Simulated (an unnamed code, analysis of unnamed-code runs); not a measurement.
# LiCl (Fm-3m): Sn_Li, q = +2, part 2 of 2

Wanted: the geometry of Sn_Li at charge +2 in LiCl (Fm-3m), and the states that it brings. We take a cell of 64 host atoms with 1 Li taken out and 1 Sn put in.

unnamed code; plane-wave PAW DFT, r2SCAN; relaxation and single points of a defect supercell at fixed charge in a uniform background.

So far: Set-up; Relaxing the atoms, r2SCAN.

## (2) Relaxing the atoms, r2SCAN (continued)

Level of this step: plane-wave PAW DFT, r2SCAN; relaxation of all atoms of a defect supercell at fixed charge in a uniform background (unnamed code).

The steps of the relaxation:

```
step  energy less that of the first step (eV)  largest force component (eV/Å)
   1                                   0.0000                          0.7229
   2                                  -0.9090                          0.2981
   3                                  -1.1086                          0.1746
   4                                  -1.1205                          0.0052
   5                                  -1.1205                          0.0053
```

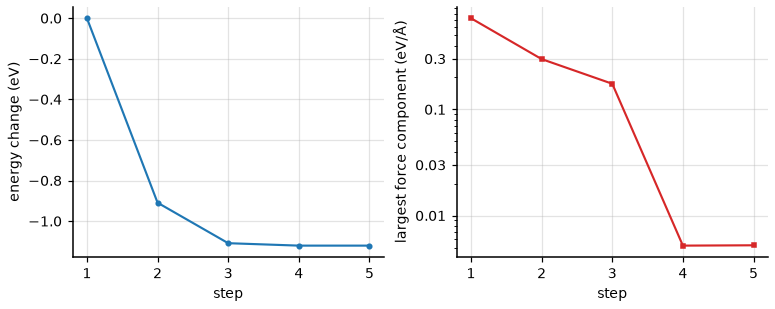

Energy and largest force along the relaxation.

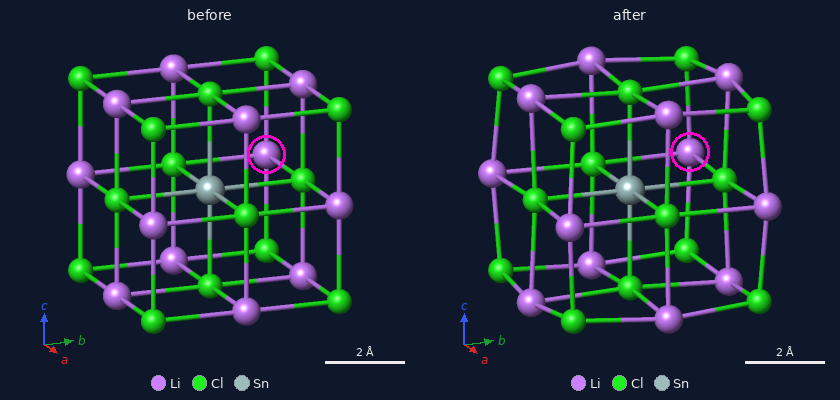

Before and after: the atoms that start within 5 Å of the centre. Li28, which moves most, is ringed if it is among them.

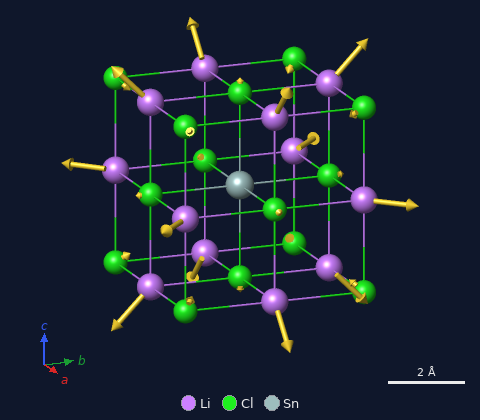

Displacements in the relaxation from the typed sites near the centre, exaggerated, the mean shift taken out; the longest in the cell stands for 0.20 Å.

The atoms that moved most (Å, from the sites as typed, ahead of the random displacement, the mean shift of all atoms taken out):

```
atom      dx      dy      dz  length
Li28  -0.142   0.141   0.002   0.200
Li51   0.142   0.000  -0.141   0.200
Li42   0.001  -0.142   0.141   0.200
Li58  -0.001   0.140   0.141   0.199
Li27  -0.141   0.001   0.141   0.199
Li44   0.142  -0.140   0.001   0.199
Li34   0.000  -0.141  -0.140   0.199
Li19  -0.140   0.000  -0.141   0.199
```

The largest force component ends at 0.0053 eV/Å, within the tolerance of 0.01 eV/Å. The energy fell by 1.12 eV, counted from the randomly displaced start.

Neighbours of Sn57 at the end:

```
atom  distance (Å)
Cl62         2.580
Cl31         2.580
Cl46         2.580
Cl61         2.580
Cl53         2.580
Cl63         2.580
Li12         3.813
Li50         3.813
Li59         3.813
Li19         3.813
Li60         3.813
Li34         3.814
Li44         3.814
Li27         3.814
Li58         3.814
Li42         3.814
```

## (3) Single point

This run also reports how far each state near the gap is spread, and the spin density at the nuclei.

The input, qp2_M1.point/input.yaml:

```yaml
crystal:
  checkpoint: "../qp2_M1.relax_smeared.run"
  host: checkpoint
total_charge: 2
basis:
  ecutwfc: 500
  xc_grid: 2
hamiltonian:
  xc: r2scan
kpoints:
  mp_grid: { grid: [1, 1, 1] }
magnetization:
  spin_polarized: true
  initial_magnetization: 1
  spin_locking: { lock_magnetization: hard }
scf:
  occupations: { method: fermi_dirac, width: 0.01 }
  max_iter: 100
output:
  forces: true
  eigenvalues: true
  charged_corrections:
    epsilon: 3.15
    static_epsilon: 9.36
    defect_position: [0.5, 0.5, 0.5]
  eigenstates: { localisation: true }
  populations: true
  efg: {}
  band_densities: [{ bands: [v1, v1] }, { bands: [c1, c1] }]
  write_density: true
  write_potential: true
  volumetric_format: npy
checkpoint:
  read: "../qp2_M1.relax_smeared.run"
  write: "../qp2_M1.point.run"
  compress: false
  write_wavefunctions: false
  write_every: 100000
```

Started as:

```
> dft run input.yaml --threads 4 --pin off --max-ram 14131MiB --backend cpu --events-out ev --progress --plain --runs-dir out
```

Numbers of over 12 decimals in the logs are rounded to 6 here.

Log:

```text
[...]
crystal.checkpoint: the structure is that of <dir>, a `relax` run, at its step 5: its result, under r2scan at a charge of 2 e; 64 atoms read, 0 with a starting moment; crystal.structure_sha256 for this input is
Sn: output.efg is read without spin–orbit coupling, which moves field gradients at and beside such atoms by some per cent and up to a factor of two; PAW files take it under magnetization.noncollinear and magnetization.spin_orbit
[...]
Crystal: 64 atoms, lattice volume = 1068.620 Å³
Basis set: ecut = 500 eV, 27201 PW (Γ), exchange–correlation on 150×150×150 points (8 copies of the dense FFT grid, shifted against one another)
Bands: 229, of which v1, the nominal top of the filled ones, is band 165 counted from 1 (164 counted from 0)
Symmetry: 1 space group operations
[...]
k-points: 1
[...]
Stability of the state it starts from, as read at its close in the collinear treatment: not read, because the mixer in use, unlike msr1, does not test its closes by its own steps (another_mixer); its run was given moments
Starting moments: Σ|m| = 1 μB on 64 of 64 sites; this step starts from the density that it was given
[...]
SCF iter   1: F=—  HF=-47206.890842 eV  |F-HF|=—  |Δ(HF+E_count)|=         —  Δρ=2.12e-7 (↑2.07e-7 ↓2.12e-7)  dr2=2.49e-9  dr2_τ=1.66e-11  dr2_m=2.17e-12  M=1.000 μB ∫|m|=1.192 μB  β_m=1.20  ethr=2.45e-12  ⟨swp⟩=3.0  Hψ=1094  notcnv=0
[...]
SCF iter   2: F=-47206.890842 eV  HF=-47206.890842 eV  |F-HF|=4.58e-10  |Δ(HF+E_count)|=  2.98e-10  Δρ=1.58e-7 (↑1.58e-7 ↓1.56e-7)  dr2=1.36e-9  dr2_τ=9.04e-12  dr2_m=1.58e-13  M=1.000 μB ∫|m|=1.192 μB  ethr=1.00e-12  ⟨swp⟩=6.0  Hψ=1649  notcnv=0
SCF 1 converged in 2 iterations: F = -47206.890842 eV  dr2 = 1.36e-9
[...]
this state was not tested for a lower state beside it, because the mixer in use, unlike msr1, does not test its closes by its own steps (another_mixer; see scf.mixing.algorithm and scf.lower_state_search)
SCF converged after 2 iterations
Magnetization: 1.0000 μB (165.0000 up, 164.0000 down)
Absolute magnetization: 1.1263 μB (∫|ρ↑−ρ↓|, with the PAW one-centre terms)
[...]
Per-site moments (μB) at R_I (Å): [(0.000182364, 1.059229), (-1.8632523982766543e-5, 1.041003), (-1.8664832200296077e-5, 1.041295), [... 61 left out ...]
Free energy (F): -47206.890842 eV
[...]
Internal energy: -47206.890842 eV  (E = F + TS)
E sigma→0 (E₀):  -47206.890842 eV
Fermi energy:    3.714359 (↑ 5.571404, ↓ 2.869273) eV
[...]
--- Forces (eV/Å), atoms counted from 1 ---
  atom   1  Li     0.00002133     0.00129400     0.00100351
  atom   2  Li    -0.00052061     0.00252358     0.00147780
  [... 28 atoms left out ...]
  atom  31  Cl     0.00070791    -0.00016684    -0.00020347
  [... 2 atoms left out ...]
  atom  34  Li     0.00004996    -0.00031996    -0.00099483
  [... 9 atoms left out ...]
  atom  44  Li    -0.00034422    -0.00134520    -0.00114094
  [... 1 atom left out ...]
  atom  46  Cl     0.00017283     0.00066066    -0.00017711
  [... 6 atoms left out ...]
  atom  53  Cl     0.00000531    -0.00076872     0.00100452
  [... 3 atoms left out ...]
  atom  57  Sn     0.00069718     0.00007241    -0.00035305
  [... 1 atom left out ...]
  atom  59  Li     0.00064087     0.00184157     0.00129550
  [... 1 atom left out ...]
  atom  61  Cl    -0.00001388    -0.00026330    -0.00139544
  atom  62  Cl    -0.00020926    -0.00003505     0.00013363
  atom  63  Cl    -0.00129132     0.00013488    -0.00049229
  [... 1 atom left out ...]
  max |Σ_I F_I| component: 8.72e-3 eV/Å
--- PAW observables at the nuclei: V_zz in 10²¹ V/m², potentials from the cell's mean, atoms counted from 1 ---
  [... 60 lines on atoms farther from the defect left out ...]
  atom  31  Cl V_zz =   +10.384013   η = 0.0005   by run symmetry: allowed
            electrostatic potential = -1772.097297 V   contact ρ = 24060.854867 e/Å³   contact ρ_s (e/Å³): all electrons +0.758438, valence +0.682888
  [... 4 lines on atoms farther from the defect left out ...]
  atom  34  Li V_zz =    +0.037915   η = 0.9205   by run symmetry: allowed
[...]
atom  44  Li V_zz =    +0.037895   η = 0.9074   by run symmetry: allowed
[...]
atom  46  Cl V_zz =   +10.386328   η = 0.0008   by run symmetry: allowed
[...]
atom  53  Cl V_zz =   +10.384822   η = 0.0004   by run symmetry: allowed
[...]
atom  57  Sn V_zz =    -0.007059   η = 0.4879   by run symmetry: allowed
[...]
atom  59  Li V_zz =    +0.037798   η = 0.9112   by run symmetry: allowed
[...]
atom  61  Cl V_zz =   +10.383118   η = 0.0011   by run symmetry: allowed
[...]
atom  62  Cl V_zz =   +10.385691   η = 0.0006   by run symmetry: allowed
[...]
atom  63  Cl V_zz =   +10.385938   η = 0.0006   by run symmetry: allowed
[...]
--- Charged-cell corrections in eV (Makov–Payne, q = +2.000 e, ε = 3.150 of the electrons, 9.360 with the ions) ---
[...]
E_corr1          = +2.537280  (monopole, q²α_M/2εL)
  F Makov-Payne    = n/a  (the rows are of the electrons' constant alone; dft place-levels tells what screens the charge)
[...]
--- Band table (eV) ---
[...]
--- Löwdin populations: 64 sites ---
  site symbol       q [e]    m [muB]
     0     Li      2.3089     0.0003
     1     Li      2.3105    -0.0000
  [... 28 atoms left out ...]
    30     Cl      7.4243     0.0857
  [... 2 atoms left out ...]
    33     Li      2.3112    -0.0004
  [... 9 atoms left out ...]
    43     Li      2.3112    -0.0004
  [... 1 atom left out ...]
    45     Cl      7.4243     0.0858
  [... 6 atoms left out ...]
    52     Cl      7.4243     0.0857
  [... 3 atoms left out ...]
    56     Sn     12.9633     0.4154
  [... 1 atom left out ...]
    58     Li      2.3112    -0.0004
  [... 1 atom left out ...]
    60     Cl      7.4244     0.0857
    61     Cl      7.4243     0.0857
    62     Cl      7.4243     0.0858
  [... 1 atom left out ...]
  spilling = 0.004975 (of n_electrons = 329.000000)
--- Band densities, each state counted as filled ---
  window                                       electrons  max residual (eV)  cut levels
  bands: [v1, v1]                    1.000000 + 1.000000             1.1e-5           0
  bands: [c1, c1]                    1.000000 + 1.000000             6.8e-6           2
```

Run time: 35 s. Hardware: 4 threads of Arm Neoverse V1, shared host; peak memory 2.1 GiB.

From eigenstates.tsv, first k-point; energies on the run's zero. The participation number counts the atoms that a state is spread over, of 64; bands count from 0.

```
spin  band  energy (eV)  occupation  participation  largest share on  share
down   158        1.562        1.00           17.0              Cl13   0.10
down   159        1.567        1.00            9.6              Cl22   0.19
down   160        1.567        1.00            9.6              Cl39   0.18
down   161        1.751        1.00           32.0              Cl39   0.05
down   162        1.752        1.00           30.9               Cl5   0.05
down   163        1.752        1.00           31.8              Cl22   0.05
down   164        3.976        0.00            6.0              Sn57   0.34
down   165        8.036        0.00            6.3              Sn57   0.35
down   166        8.036        0.00            6.3              Sn57   0.35
down   167        8.037        0.00            6.2              Sn57   0.35
down   168        9.120        0.00           59.3              Li12   0.02
  up   159        1.564        1.00            9.6              Cl22   0.19
  up   160        1.564        1.00            9.6              Cl39   0.18
  up   161        1.746        1.00           31.7              Cl39   0.05
  up   162        1.746        1.00           30.6               Cl5   0.05
  up   163        1.746        1.00           31.5              Cl22   0.05
  up   164        3.453        1.00            6.3              Sn57   0.33
  up   165        7.701        0.00            5.2              Sn57   0.40
  up   166        7.701        0.00            5.2              Sn57   0.40
  up   167        7.702        0.00            5.1              Sn57   0.40
  up   168        9.104        0.00           59.2              Li12   0.02
  up   169        9.302        0.00           55.2               Cl8   0.02
```

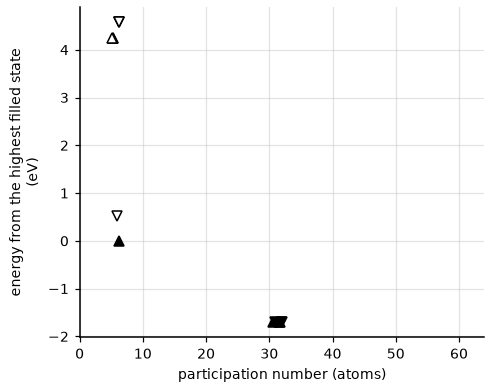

States next to the filling edge at the first k-point: energy against spread. Filled marks are occupied, open marks empty; triangles up and down are the spins.

Under r2SCAN at the zone centre alone, the highest filled state is spin up, spread over 6 of 64 atoms, and the lowest empty one, 0.52 eV above it, is spin down, spread over 6 of 64 atoms.

Löwdin populations of the atoms near the centre, and their excess over far atoms of the same element, which can also hold differences between inequivalent host sites (the log counts sites from 0):

```
atom  distance from the centre (Å)  electrons  excess
Sn57                          0.01     12.963       -
Cl63                          2.58      7.424  -0.198
Cl46                          2.58      7.424  -0.198
Cl53                          2.58      7.424  -0.198
Cl61                          2.58      7.424  -0.198
Cl62                          2.58      7.424  -0.198
Cl31                          2.59      7.424  -0.198
Li44                          3.81      2.311   0.001
```

The largest moments in the atoms' spheres: Sn57 0.27, Cl46 0.08, Cl63 0.08, Cl53 0.08, Cl31 0.08, Cl61 0.08 μB.

Contact couplings A = (2/3) μ0 ge μB gN μN ρs / (2S h), for each element's most abundant magnetic isotope:

```
atom  isotope  distance from the centre (Å)  contact spin density (e/Å³)   A (MHz)
Sn57    119Sn                          0.01                         97.0  -24084.0
Cl46     35Cl                          2.58                        0.760      49.4
Cl63     35Cl                          2.58                        0.760      49.4
Cl53     35Cl                          2.58                        0.759      49.3
Cl61     35Cl                          2.58                        0.759      49.3
Cl31     35Cl                          2.59                        0.758      49.3
Cl62     35Cl                          2.58                        0.758      49.3
Li25      7Li                          5.11                       0.0511      13.2
Li41      7Li                          5.11                       0.0511      13.2
Li49      7Li                          5.11                       0.0511      13.1
```

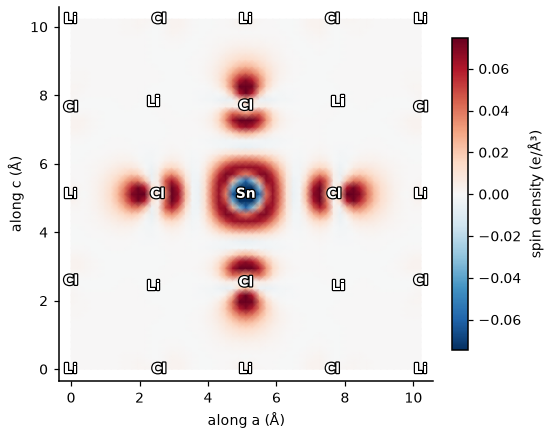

Spin density in the ac plane at fractional y = 0.500, through the centre, with atoms of Li and Cl and Sn within 0.45 Å of it.

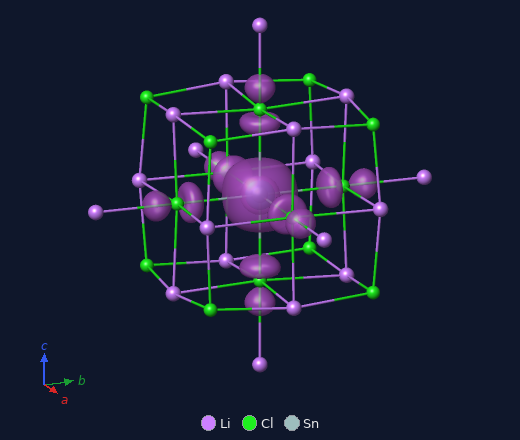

Surfaces of spin density = ±0.033 e/Å³, which hold about 50 % of the integral of its size. The two colours are the two signs. Atoms within 5.5 Å of the centre are drawn.

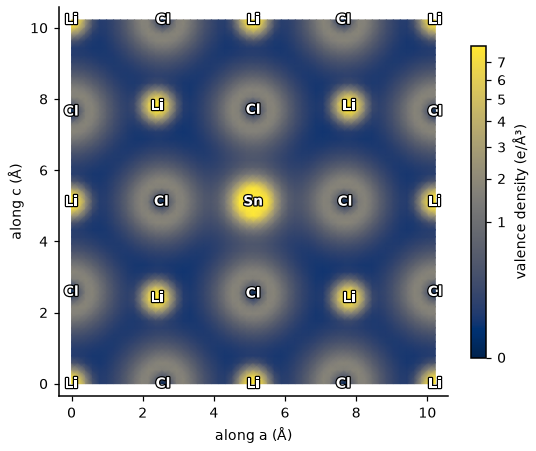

Valence density in the ac plane at fractional y = 0.500, through the centre, with atoms of Li and Cl and Sn within 0.45 Å of it. It is the smooth field of the valence electrons, not physical close to the nuclei. The colour scale is stretched toward low values.

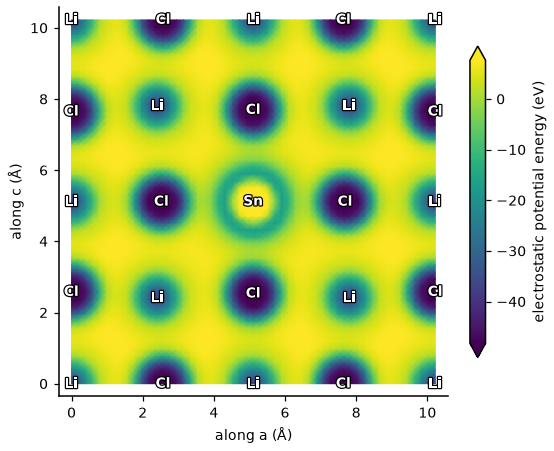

Electrostatic potential energy in the ac plane at fractional y = 0.500, through the centre, with atoms of Li and Cl and Sn within 0.45 Å of it. With pseudopotentials it is smooth inside the atoms' cores, unlike the true potential.

From the caveats of place-levels on the r2SCAN run of this state at the zone centre alone, each cut to its opening words:

- charge +2 (1 μB): it parts from the run that its charge is read beside by 2 carriers, of which the mean alone is read, by its potential at epsilon 3.15, taken for that of held [...]
- charge +2 (1 μB): its only k-point is the zone centre, where a defect's energies can be off by tenths of an eV or more
- charge +2 (1 μB): flagged: stability check not made

## (4) Outcome

| Quantity | Value |
| --- | --- |
| charge | +2 |
| total moment | 1.00 μB, locked in the input |
| energy gained in the first finished relaxation of this state as set up | 1.12 eV, from the randomly displaced start |
| largest displacement from the ideal sites | 0.20 Å |
| neighbours of Sn57 | Cl 2.58, Cl 2.58, Cl 2.58, Cl 2.58, Cl 2.58, Cl 2.58 Å |
| correction by place-levels, image charge and alignment (r2SCAN) | 1.41 eV |
| move of Sn57 off its site | 0.00 Å |
| highest filled state at the first k-point | spin up, spread over 6 of 64 atoms |
| lowest empty state at the first k-point | 0.52 eV above it, spin down, spread over 6 of 64 atoms |
| largest moment in an atom's sphere | 0.27 μB on Sn57 |
| largest contact hyperfine coupling | -24084 MHz (119Sn, Sn57) |

What this shows: At charge +2 the cell relaxes by 1.12 eV from its start (a figure that depends in part on that start) in its first finished relaxation; after the last one (r2SCAN) atoms stand up to 0.20 Å from the ideal sites; at the first k-point the highest filled state is spread over 6 of 64 atoms and the lowest empty one lies 0.52 eV above it. place-levels (r2SCAN) holds charge +2 at 1 μB, and puts (+2/+1) at 1.24 eV above the valence top, with a gap of 7.29 eV. The energy fell by 1.121 eV from the randomly displaced start; against the sites as typed, Li28 ends farthest off, by 0.20 Å, once the mean shift is taken out. Against a neutral run at the same places, place-levels reads the difference in charge as narrow (1.53 Å where it is widest against the cell, wide from 1.77 Å); the carrier so read can be that of either run. What this leaves open: sampling at the zone centre alone can move energies of charged and open-shell states by tenths of an eV or more in cells of this size; r2SCAN makes the gap too small and tends to spread out bound carriers; spin–orbit coupling, which can matter with heavy atoms, is left out.

[Logs are printed without paths, hosts, clocks, repeated set-up lines and the standing remarks that a program may print on its own settings, such as how far it seeks lower states.]

[Hosts, paths, dates, database ids (printed as entryN), source tags and the programs' standing remarks are cut or masked in the printed files.]

[A defect's name tells the site on which it was built; relaxed atoms can leave that site.]

[For some hosts the program warned that the k-mesh of the response run may be too coarse for force constants and the static dielectric constant; such warnings are not shown here.]
